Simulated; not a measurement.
# Geometry relaxation of Al16Co (part 1 of 4)

- system: Al16Co (slab, 17 atoms in the cell)
- method: DFT PBE+D3(BJ), scalar-relativistic, plane waves, PAW, spin-polarised

The structure derives from an entry of the Crystallography Open Database. The input holds or restrains some coordinates. Forces given for the steps count only the free coordinates. It belongs to a series of runs on one base structure; here: Co at the far end of a hop. Figures and captions count atoms from 1; the log counts them from 0 in places.

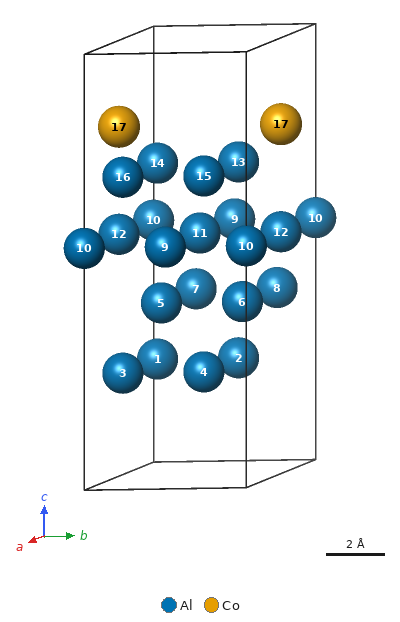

The structure as given in the input (spheres-only view of the cell of the calculation, with the vacuum cut short, seen slightly off an axis; atoms are numbered from 1 in the order of the input). An atom can appear more than once, as a periodic image.

## Input file
```yaml
crystal:
  lattice:
    - [5.6324246406, 0.0, 0.0]
    - [-2.8162123203, 4.8778228237, 0.0]
    - [0.0, 0.0, 25.8982831921]
  atoms:
    - { symbol: Al, position: [0.3333333333, 0.1666666667, 0.3282070837] }
    - { symbol: Al, position: [0.3333333333, 0.6666666667, 0.3282070837] }
    - { symbol: Al, position: [0.8333333333, 0.1666666667, 0.3282070837] }
    - { symbol: Al, position: [0.8333333333, 0.6666666667, 0.3282070837] }
    - { symbol: Al, position: [0.6666666667, 0.3333333333, 0.4169939626] }
    - { symbol: Al, position: [0.6666666667, 0.8333333333, 0.4169939626] }
    - { symbol: Al, position: [0.1666666667, 0.3333333333, 0.4169939626] }
    - { symbol: Al, position: [0.1666666667, 0.8333333333, 0.4169939626] }
    - { symbol: Al, position: [0.0, 0.5, 0.5052662669] }
    - { symbol: Al, position: [0.0, 0.0, 0.5052662669] }
    - { symbol: Al, position: [0.5, 0.5, 0.5052662669] }
    - { symbol: Al, position: [0.5, 0.0, 0.5052662669] }
    - { symbol: Al, position: [0.3333333333, 0.6666666667, 0.5952215336] }
    - { symbol: Al, position: [0.3333333333, 0.1666666667, 0.5952215336] }
    - { symbol: Al, position: [0.8333333333, 0.6666666667, 0.5952215336] }
    - { symbol: Al, position: [0.8333333333, 0.1666666667, 0.5952215336] }
    - { symbol: Co, position: [0.5012901839, 0.0006552771, 0.6518787683], spin: 3.0 }
basis:
  ecutwfc: 420
kpoints:
  mp_grid: { grid: [6, 6, 1] }
hamiltonian:
  xc: pbe
  dispersion: d3bj
scf:
  occupations: { method: gaussian, width: 0.1 }
output:
  forces: true
  eigenvalues: true
  populations: true
  write_density: true
  write_potential: true
  elf: true
  volumetric_format: npy
magnetization:
  spin_polarized: true
relax:
  adjacent_minimum: "off"
  f_tol: 0.02
  max_steps: 70
  constraints: [{ sites: [0, 1, 2, 3, 4, 5, 6, 7] }]
efield:
  axis: 3
  dipole_correction: true
  ramp_width: 0.04
```

Run on 4 threads of Intel Xeon (Granite Rapids), 32 GiB of memory available, shared host.

Run as:
```bash
dft run input.yaml --threads 4 --pin off --max-ram 10240MiB --backend cpu --events-out ev --progress --plain --runs-dir out
```

## Log
```
Warning: the atoms were moved onto the symmetric positions of the space group found under crystal.symmetry.tolerance 1.0e-5 (fractional; no operation is sought that the atoms, as they stand in a round, miss by more than twice it, and no atom is moved by as much as it), and the run uses the moved positions. Before a round's move an operation carried an atom to 1.08e-4 Å from where it should land, the largest such distance. Atom 16 (counting from 0) moved farthest, by 5.40e-5 Å; the longest move in fractions of the cell, of whichever atom, is 0.95 of the tolerance, in 1 round. To run the atoms as typed, lower crystal.symmetry.tolerance until the operations that they miss are no longer found, or set crystal.symmetry.detect: false (a key that needs symmetry detection or time reversal refuses this as the deck is read). The positions used, in the order of the run's atom list: position: [0.3333333333, 0.1666672657882353, 0.3282070837]; position: [0.3333333333, 0.6666672657882352, 0.3282070837]; position: [0.8333333333, 0.16666726578823537, 0.3282070837]; position: [0.8333333333, 0.6666672657882353, 0.3282070837]; position: [0.6666666667, 0.33333393248823523, 0.4169939626]; position: [0.6666666667, 0.8333339324882353, 0.4169939626]; position: [0.1666666667, 0.3333339324882353, 0.4169939626]; position: [0.1666666667, 0.8333339324882353, 0.4169939626]; position: [0.0, 0.5000005991382352, 0.5052662669]; position: [0.0, 5.991382352787265e-7, 0.5052662669]; position: [0.5, 0.5000005991382352, 0.5052662669]; position: [0.5, 5.991382352232153e-7, 0.5052662669]; position: [0.3333333333, 0.6666672657882352, 0.5952215336]; position: [0.3333333333, 0.1666672657882353, 0.5952215336]; position: [0.8333333333, 0.6666672657882353, 0.5952215336]; position: [0.8333333333, 0.16666726578823537, 0.5952215336]; position: [0.5012901839, 0.0006456910882353349, 0.6518787683]; The lattice was moved too: crystal.lattice keeps the space group found at crystal.symmetry.tolerance 1.0e-5 only nearly: the operation that it misses by the most changes a squared length by the fraction 1.38e-11. The run uses the lattice that is a stretch of the typed one, with no rotation, onto the one that keeps every operation to a double's rounding (on a very oblique basis the stretch itself rounds by more); the deck's lattice vector that moved farthest moved by 1.95e-11 Å. To run the lattice as typed, set crystal.symmetry.detect: false, as for the atoms. crystal.lattice made exact, in Å and degrees: [[5.632424640616872, -9.74081971764544e-12, 0.0], [-2.8162123203168714, 4.877822823690259, 0.0], [0.0, 0.0, 25.8982831921]]. Pasted over the deck's crystal.lattice, beside positions in fractional coordinates, it runs the same cell (given as lengths and angles, that cell in the form's own orientation, a rigid turn of the misfit's size from the one run here, for which a checkpoint.post_process_only pass over this run's state can be refused: where this run relaxes nothing, give such a pass this deck's own crystal.lattice, as typed; behind a relaxation, as crystal.lattice, the state's own cell, identity.cell in its checkpoint.json), and a matrix so pasted ends this notice, except on a very skew basis of the lattice, where the rounding of the pasted numbers themselves can read as a misfit: the cell is then moved again, and that move is told again. The lattice as run is in this notice's lattice.as_run_ang field (Run.prep()["deck_notices"] in Python, the deck_notice line of an events file, deck_notices of dft run --dry-run=json, or deck_notices in record.json in the deck's checkpoint.write directory).
Engine: dft, x86_64-unknown-linux-gnu
Pseudopotentials: kind: paw
Pseudopotential: Al, paw, valence charge 3, recommended cutoff 420 eV (normal), Al.paw
Pseudopotential: Co, paw, valence charge 17, recommended cutoff 420 eV (normal), Co.paw
Functional definition: PBE
  parameter kappa = 0.804
  parameter beta = 0.06672455060314922
  exchange = pbe_x(kappa = kappa, mu = beta*pi^2/3)
  correlation = pbe_c(beta = beta)
Crystal: 17 atoms, lattice volume = 711.529 Å³
Basis set: ecut = 420 eV, 13899 PW (Γ), exchange–correlation on 80×80×360 points (8 copies of the dense FFT grid, shifted against one another)
Bands: 51, of which v1, the nominal top of the filled ones, is band 33 counted from 1 (32 counted from 0)
Symmetry: 2 space group operations
k-points: 13 of 36 (time reversal used)
Non-local potential: Al, projectors of the file, l = 0: 2, l = 1: 2, l = 2: 1
Non-local potential: Co, projectors of the file, l = 0: 3, l = 1: 2, l = 2: 3, l = 3: 1
PAW form: soft (Blöchl's): semilocal exchange-correlation on the pseudo side does not see the compensation charge
PAW one-centre angular grid: Al, 110 points (default); XC on 64 Gauss nodes
PAW one-centre angular grid: Co, 590 points (default); XC on 64 Gauss nodes
Initial density: superposition of atomic densities (neutral atoms: chi_scale 0, normalization atom)
Starting moments: Σ|m| = 3 μB on 1 of 17 sites
Initial wavefunctions: pseudopotential atomic-orbital guess
Functional: x = pbe(κ = 0.804, μ = 0.2195149727645171), c = pbe(β = 0.06672455060314922)
SCF iter   1: F=—  HF=-13727.279909 eV  |F-HF|=—  |Δ(HF+E_count)|=         —  Δρ=1.59e-2 (↑1.50e-2 ↓1.59e-2)  dr2=2.32e1  dr2_m=7.92e-1  M=1.866 μB ∫|m|=2.617 μB  β_m=0.79  ethr=3.10e-3  p=0.000 e·Å  D=6.65e-7 V/Å  ΔV_dip=-0.00 eV  dr2_dipole=7.01e-3  V_vac-E_F(+/−)=6.81/6.81 eV  ⟨swp⟩=10.4  Hψ=7860  notcnv=0  defer=17
Mixer restart at iter 1: flushing history
efield: sawtooth ramp at fractional position 0.9700 (placed from the atoms, in the widest stretch of the axis that holds none; the zero of the levels goes with the place), width 0.0400; the density the first Hamiltonian is built on has a dipole p = 0.000 e·Å; the dipole correction subtracts the counter field D = 6.65e-7 V/Å, which shifts the + side's vacuum level by -0.00 eV against the − side's; the planar-averaged density in the ramp window peaks in size at 2.0e-6 e/Å³
preconditioner: auto → LDOS  [metal: Δε(μ)=0.029 eV  Ē_g=6.497 eV  σ=0.100 eV  W_gap=0.16  n_scr=80 (ndim 8)  ℏωp=10.5 eV  f_vac=0.506  D(μ)=7.85/eV (n_scr^D=40)]
spin=Collinear: LDOS preconditioning applied to the charge; magnetization (m = ρ↑ − ρ↓) channel mixes plain (no charge-response kernel on spin).
SCF iter   2: F=—  HF=-13725.666846 eV  |F-HF|=—  |Δ(HF+E_count)|=    1.61e0  Δρ=8.69e-3 (↑8.58e-3 ↓8.69e-3)  dr2=9.04e0  dr2_m=1.68e-1  M=1.828 μB ∫|m|=2.533 μB  β_m=0.51  ethr=3.10e-3  p=0.058 e·Å  D=1.48e-2 V/Å  ΔV_dip=-0.38 eV  dr2_dipole=1.96e-2  V_vac-E_F(+/−)=5.49/5.87 eV  ⟨swp⟩=3.0  Hψ=2276  notcnv=0  defer=275
density mixer auto → msr1: a metal under ldos (density of states about μ 1.10 of a free-electron gas's, 80 screened modes)
SCF iter   3: F=—  HF=-13725.515464 eV  |F-HF|=—  |Δ(HF+E_count)|=   1.51e-1  Δρ=3.82e-3 (↑3.30e-3 ↓3.82e-3)  dr2=4.62e-1  dr2_m=5.68e-2  M=1.408 μB ∫|m|=2.262 μB  β_m=0.76  ethr=3.10e-3  p=0.120 e·Å  D=3.06e-2 V/Å  ΔV_dip=-0.79 eV  dr2_dipole=1.88e-1  V_vac-E_F(+/−)=3.47/4.26 eV  ⟨swp⟩=4.3  Hψ=2486  notcnv=0  defer=277
SCF iter   4: F=—  HF=-13725.853165 eV  |F-HF|=—  |Δ(HF+E_count)|=   3.38e-1  Δρ=6.30e-3 (↑3.95e-3 ↓6.30e-3)  dr2=9.80e-2  dr2_m=1.68e-1  M=1.222 μB ∫|m|=1.990 μB  β_m=0.88  ethr=7.11e-4  p=0.082 e·Å  D=2.09e-2 V/Å  ΔV_dip=-0.54 eV  dr2_dipole=2.62e-2  V_vac-E_F(+/−)=3.65/4.20 eV  ⟨swp⟩=3.4  Hψ=2381  notcnv=0  defer=283
SCF iter   5: F=—  HF=-13726.271963 eV  |F-HF|=—  |Δ(HF+E_count)|=         —  Δρ=1.22e-2 (↑1.22e-2 ↓9.74e-3)  dr2=4.25e-1  dr2_m=7.63e-1  M=0.491 μB ∫|m|=1.185 μB  β_m=0.88  ethr=1.51e-4  p=0.107 e·Å  D=2.73e-2 V/Å  ΔV_dip=-0.71 eV  dr2_dipole=1.56e-1  V_vac-E_F(+/−)=3.31/4.02 eV  ⟨swp⟩=3.2  Hψ=2584  notcnv=0  defer=285
SCF iter   6: F=—  HF=-13726.329419 eV  |F-HF|=—  |Δ(HF+E_count)|=   5.75e-2  Δρ=5.89e-3 (↑5.89e-3 ↓5.75e-3)  dr2=1.08e0  dr2_m=1.71e-1  M=0.165 μB ∫|m|=0.513 μB  β_m=0.94  ethr=1.51e-4  p=0.154 e·Å  D=3.91e-2 V/Å  ΔV_dip=-1.01 eV  dr2_dipole=3.98e-1  V_vac-E_F(+/−)=2.84/3.86 eV  ⟨swp⟩=3.8  Hψ=2752  notcnv=0  defer=280
SCF iter   7: F=—  HF=-13726.261468 eV  |F-HF|=—  |Δ(HF+E_count)|=   6.80e-2  Δρ=2.31e-3 (↑1.94e-3 ↓2.31e-3)  dr2=7.45e-1  dr2_m=1.16e-2  M=0.046 μB ∫|m|=0.150 μB  β_m=0.97  ethr=1.51e-4  p=0.123 e·Å  D=3.13e-2 V/Å  ΔV_dip=-0.81 eV  dr2_dipole=1.50e-1  V_vac-E_F(+/−)=2.98/3.79 eV  ⟨swp⟩=2.7  Hψ=2319  notcnv=0  defer=281
SCF iter   8: F=—  HF=-13726.230257 eV  |F-HF|=—  |Δ(HF+E_count)|=   3.12e-2  Δρ=2.49e-3 (↑1.37e-3 ↓2.49e-3)  dr2=1.03e-1  dr2_m=3.19e-3  M=0.005 μB ∫|m|=0.071 μB  β_m=0.76  ethr=1.51e-4  p=0.060 e·Å  D=1.52e-2 V/Å  ΔV_dip=-0.39 eV  dr2_dipole=5.95e-6  V_vac-E_F(+/−)=3.65/4.04 eV  ⟨swp⟩=3.2  Hψ=2646  notcnv=0  defer=282
SCF iter   9: F=—  HF=-13726.215510 eV  |F-HF|=—  |Δ(HF+E_count)|=   1.47e-2  Δρ=6.82e-4 (↑6.82e-4 ↓6.44e-4)  dr2=1.59e-2  dr2_m=2.68e-3  M=-0.002 μB ∫|m|=0.073 μB  β_m=0.79  ethr=1.51e-4  p=0.057 e·Å  D=1.45e-2 V/Å  ΔV_dip=-0.38 eV  dr2_dipole=7.54e-3  V_vac-E_F(+/−)=3.71/4.08 eV  ⟨swp⟩=2.1  Hψ=1782  notcnv=0  defer=282
SCF iter  10: F=—  HF=-13726.215404 eV  |F-HF|=—  |Δ(HF+E_count)|=   1.06e-4  Δρ=3.45e-4 (↑3.04e-4 ↓3.45e-4)  dr2=4.15e-3  dr2_m=5.77e-4  M=-0.022 μB ∫|m|=0.096 μB  β_m=0.72  ethr=2.44e-5  p=0.050 e·Å  D=1.27e-2 V/Å  ΔV_dip=-0.33 eV  dr2_dipole=1.14e-3  V_vac-E_F(+/−)=3.73/4.06 eV  ⟨swp⟩=2.4  Hψ=1704  notcnv=0  defer=282
SCF iter  11: F=—  HF=-13726.215621 eV  |F-HF|=—  |Δ(HF+E_count)|=   2.16e-4  Δρ=1.80e-4 (↑1.80e-4 ↓9.10e-5)  dr2=2.03e-4  dr2_m=1.14e-4  M=-0.011 μB ∫|m|=0.047 μB  β_m=0.81  ethr=6.38e-6  p=0.042 e·Å  D=1.08e-2 V/Å  ΔV_dip=-0.28 eV  dr2_dipole=3.31e-5  V_vac-E_F(+/−)=3.79/4.07 eV  ⟨swp⟩=2.1  Hψ=1756  notcnv=0  defer=282
SCF iter  12: F=—  HF=-13726.215767 eV  |F-HF|=—  |Δ(HF+E_count)|=   1.46e-4  Δρ=5.75e-5 (↑3.14e-5 ↓5.75e-5)  dr2=7.06e-5  dr2_m=1.03e-5  M=-0.002 μB ∫|m|=0.009 μB  β_m=0.81  ethr=3.12e-7  p=0.041 e·Å  D=1.03e-2 V/Å  ΔV_dip=-0.27 eV  dr2_dipole=2.34e-5  V_vac-E_F(+/−)=3.80/4.07 eV  ⟨swp⟩=2.8  Hψ=2200  notcnv=0  defer=282
SCF iter  13: F=—  HF=-13726.215774 eV  |F-HF|=—  |Δ(HF+E_count)|=   7.41e-6  Δρ=2.84e-5 (↑2.84e-5 ↓1.53e-5)  dr2=5.78e-6  dr2_m=2.86e-6  M=-0.001 μB ∫|m|=0.007 μB  β_m=0.76  ethr=1.09e-7  p=0.041 e·Å  D=1.04e-2 V/Å  ΔV_dip=-0.27 eV  dr2_dipole=2.28e-7  V_vac-E_F(+/−)=3.80/4.07 eV  ⟨swp⟩=1.5  Hψ=1443  notcnv=0  defer=282
SCF iter  14: F=—  HF=-13726.215776 eV  |F-HF|=—  |Δ(HF+E_count)|=   2.14e-6  Δρ=1.49e-5 (↑4.36e-6 ↓1.49e-5)  dr2=1.55e-6  dr2_m=4.46e-7  M=-0.000 μB ∫|m|=0.002 μB  β_m=0.66  ethr=8.89e-9  p=0.041 e·Å  D=1.04e-2 V/Å  ΔV_dip=-0.27 eV  dr2_dipole=1.62e-7  V_vac-E_F(+/−)=3.80/4.07 eV  ⟨swp⟩=2.7  Hψ=2344  notcnv=0  defer=282
SCF iter  15: F=—  HF=-13726.215776 eV  |F-HF|=—  |Δ(HF+E_count)|=   1.72e-7  Δρ=2.78e-6 (↑1.41e-6 ↓2.78e-6)  dr2=4.32e-8  dr2_m=2.11e-8  M=0.000 μB ∫|m|=0.000 μB  β_m=0.71  ethr=2.39e-9  p=0.041 e·Å  D=1.03e-2 V/Å  ΔV_dip=-0.27 eV  dr2_dipole=8.53e-11  V_vac-E_F(+/−)=3.80/4.07 eV  ⟨swp⟩=2.4  Hψ=2044  notcnv=0  defer=282
SCF iter  16: F=-13726.215777 eV  HF=-13726.215777 eV  |F-HF|=6.13e-9  |Δ(HF+E_count)|=   6.33e-7  Δρ=1.43e-6 (↑1.43e-6 ↓1.30e-6)  dr2=1.13e-7  dr2_m=1.48e-9  M=0.000 μB ∫|m|=0.000 μB  ethr=6.65e-11  p=0.041 e·Å  D=1.03e-2 V/Å  ΔV_dip=-0.27 eV  dr2_dipole=2.93e-8  V_vac-E_F(+/−)=3.80/4.07 eV  ⟨swp⟩=54.8  Hψ=15949  notcnv=0
WARN: the starting moments were not kept: the SCF closed with an absolute magnetisation of 2.1e-4 μB, where they sum to 3 μB in size (1 site). That is at most 0.1 of that sum. Measured as dr2_m measures the in/out step, that magnetisation stands 9.6e-9 eV from none, at or under the dr2_threshold of 1.0e-5 eV: it is no larger than a step whose dr2_m would equal this threshold. The system may hold no moment; this SCF shows only that its start led to no more than that. To try another start: raise the starting moments (crystal.atoms[].spin, magnetization.per_species, magnetization.initial_magnetization, or on a non-collinear deck that types none of these the spinor_matrix: blocks that start its atoms; where the total moment is fixed, keep their sum and leave initial_magnetization as it is; typed ones take the place of any that the run laid by itself, positive ones on a crystal's lanthanoids without a Hubbard term where scf.initial_density.shell_occupations: [] is typed) or, if the notice of its spin-set hold's release reads "site moments contracting" or "site moments show no strong build", lengthen the hold (scf.mixing.spin_hold: { on: { confirm: 4 } }). Each may lead to a state that holds a moment. A second SCF, from the converged charge density, with the starting moments and any scf.initial_density.shell_occupations laid on it anew, would have followed, and was not run: the deck does not ask for one (magnetization.retry_lost_moments is false, the default). To let it run, set magnetization.retry_lost_moments: true and run the deck again, where that key's refused combinations let it; where memory then withholds it, that run's warning says so.
SCF 1 converged in 16 iterations: F = -13726.215777 eV  dr2 = 1.13e-7
  greatest PAW one-centre occupation: 1.002 electrons in one spin orbital (limit 2), on the Co atom at site 16 (counted from 0), in its partial waves of l = 1
relax step   1: F+E_penalty+E_count = -13726.21577655 eV  Δ(F+E_penalty+E_count) = +0.000e0 eV  max|allowed force component| = 9.682e-1 eV/Å  Δτ_max = 0.0000 Å  (16 SCF iters, dr2 threshold 1.00e-5 eV, accepted)
Initial density: handed on by an earlier stage of this run
Starting moments: Σ|m| = 3 μB on 1 of 17 sites; this step starts from the density that it was given
Initial wavefunctions: those handed on with the density
iter 1 solved again at ethr=7.69e-5 eV; its pass at ethr=3.10e-3 eV (dr2=5.00e-2 eV) is discarded
```

The PBE+D3(BJ) relaxation behind this (17 atoms in its input) took 97 s of wall time on 4 threads of Intel Xeon 6975P-C (Granite Rapids). The machine was shared, so the time is rough. The program was a development build.
